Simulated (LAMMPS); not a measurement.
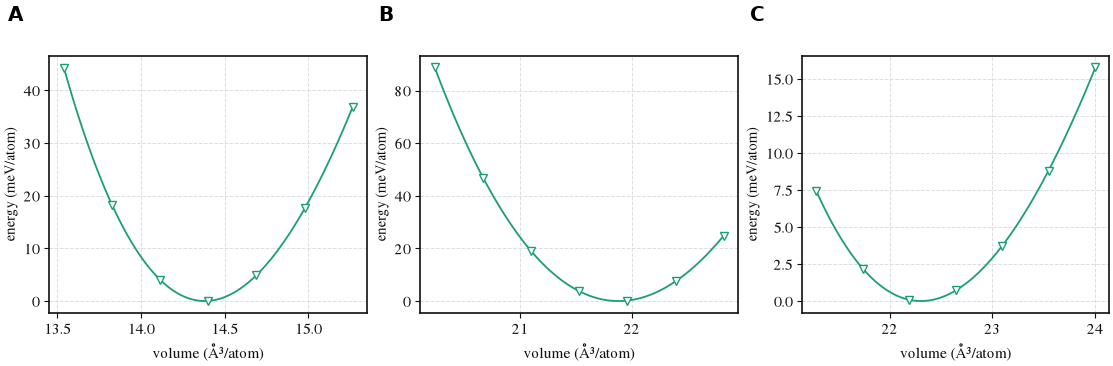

Each panel shows the energy against volume for one of these solids: As, R-3m (No. 166); Mg, I4/mmm (No. 139); SiO₂, P4_12_12 (No. 92).

Method: interatomic potential or force field; energies at scaled volumes of the given cell, shape and fractions fixed unless a setting frees them, counted from the fit's minimum, third-order Birch-Murnaghan fit (LAMMPS 22 Jul 2025 update 4).

**Which panel belongs to which solid?**

A is SiO₂ (energy from 0.01 meV/atom to 44.31 meV/atom, V0 14.38 Å³/atom, B0 250 GPa); B is As (energy from 0.11 meV/atom to 88.78 meV/atom, V0 21.88 Å³/atom, B0 208 GPa); C is Mg (energy from 0.09 meV/atom to 15.77 meV/atom, V0 22.3 Å³/atom, B0 46 GPa).

For As, limits of the calculation: UFF without charges types by coordination; the method fails on this cell; shape and atomic fractions are frozen while scaling, which makes layered, chain and framework solids too stiff.

For Mg, limits of the calculation: shape and atomic fractions are frozen while scaling, which makes layered, chain and framework solids too stiff.

For SiO₂, limits of the calculation: shape and atomic fractions are frozen while scaling, which makes layered, chain and framework solids too stiff.

Run times: 3 timed runs behind this took 0.09 to 0.16 s of wall time each, on one thread of various Arm Neoverse and Intel Xeon processors. Launch command: `lmp -in in.lammps -log none -nocite`. The hosts were shared, so the times are rough.
